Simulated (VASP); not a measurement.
# Neighbours in NaH, shell by shell

NaH in the cubic space group Fm3̄m, a = 4.822 Å. Cell and atoms were relaxed with PBE in VASP.

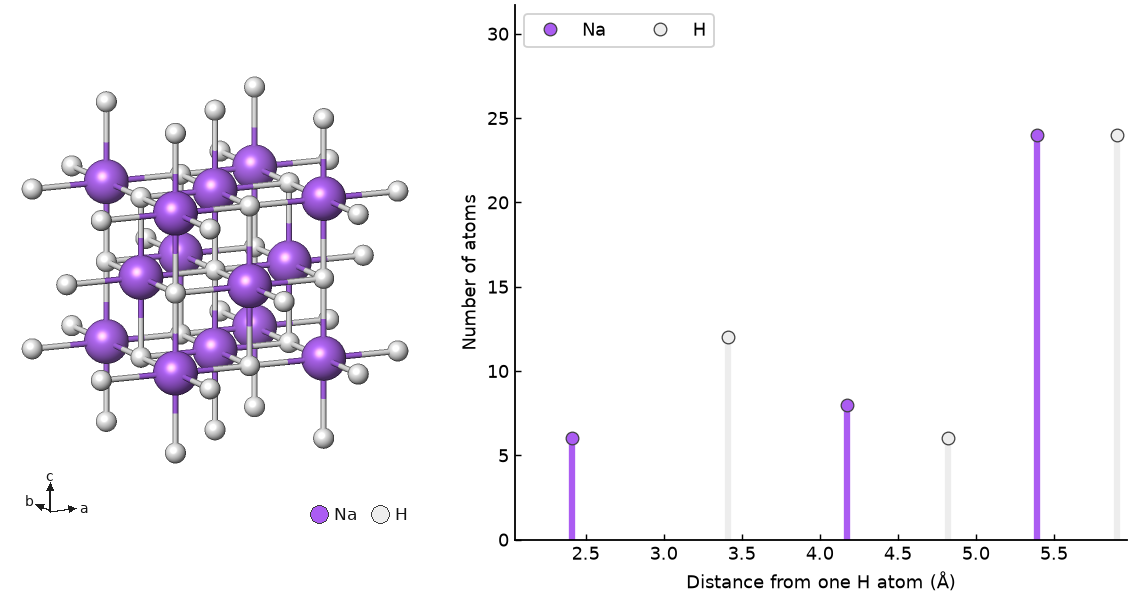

Counting outward from one H, the atoms come in shells: 6 Na at 2.41 Å, 12 H at 3.41 Å, 8 Na at 4.18 Å and 6 H at 4.82 Å. A pair distribution function has its peaks at these distances, each broadened by the atoms' motion. The nearest other H atoms lie 3.41 Å away, 1.41 times as far as the first shell.

| distance (Å) | element | atoms |
| --- | --- | --- |
| 2.411 | Na | 6 |
| 3.409 | H | 12 |
| 4.176 | Na | 8 |
| 4.822 | H | 6 |
| 5.391 | Na | 24 |
| 5.905 | H | 24 |

Cost of the run (VASP, cell relaxation, PBE, NaH, 2 atoms, k-mesh 8×8×8, cutoff 450 eV): 3.4 s of wall time on 4 MPI ranks of Intel Xeon 6975P-C (Granite Rapids), shared host.
